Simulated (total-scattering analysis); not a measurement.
# Liquid NdAlO₃: G(r) peak by peak

Liquid NdAlO₃ at 3180 K, in a periodic box of 625 atoms; classical molecular dynamics, Morse and Coulomb pair potential with partial charges (Pedone, Malavasi, Menziani, Cormack and Segre, J. Phys. Chem. B 110, 11780 (2006)). The density is 4.35 g/cm³. All curves are averages over 5.2 ps.

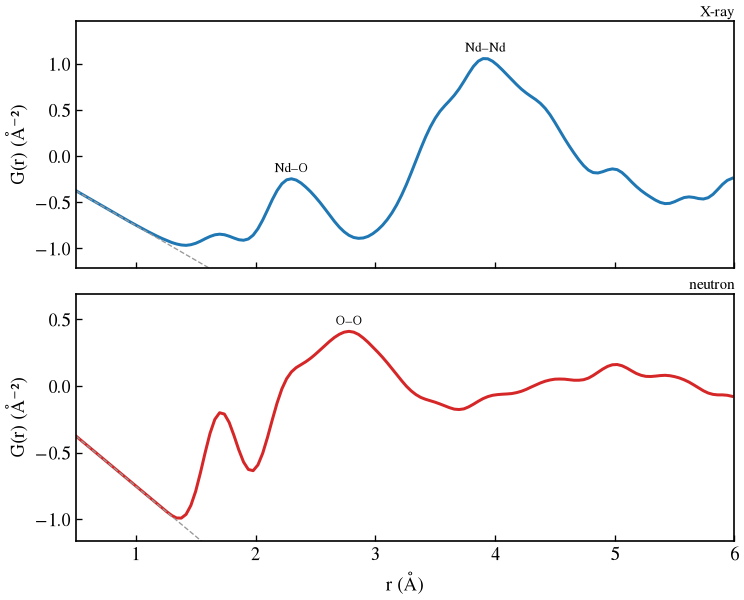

In the X-ray curve the peak at 2.30 Å comes mainly from Nd–O pairs and that at 3.92 Å from Nd–Nd pairs. In the neutron curve the peak at 2.78 Å comes mainly from O–O pairs. X-rays bring out Nd–Nd (38 % of their weight at Q = 0, 8 % for neutrons), neutrons O–O (37 % against 6 %). The dashed line is −4πρ₀r, with 0.0598 atoms per Å³; G(r) runs along it at small r, where there are no pairs. The curves include the broadening of a measurement up to Q = 25 Å⁻¹ with a Lorch window.

Values given without a source come from calculations.

The run (LAMMPS, dynamics of 58060 steps in all, NdAlO3, 625 atoms) took 2.7 min on 1 thread of Arm Neoverse V2, shared host.
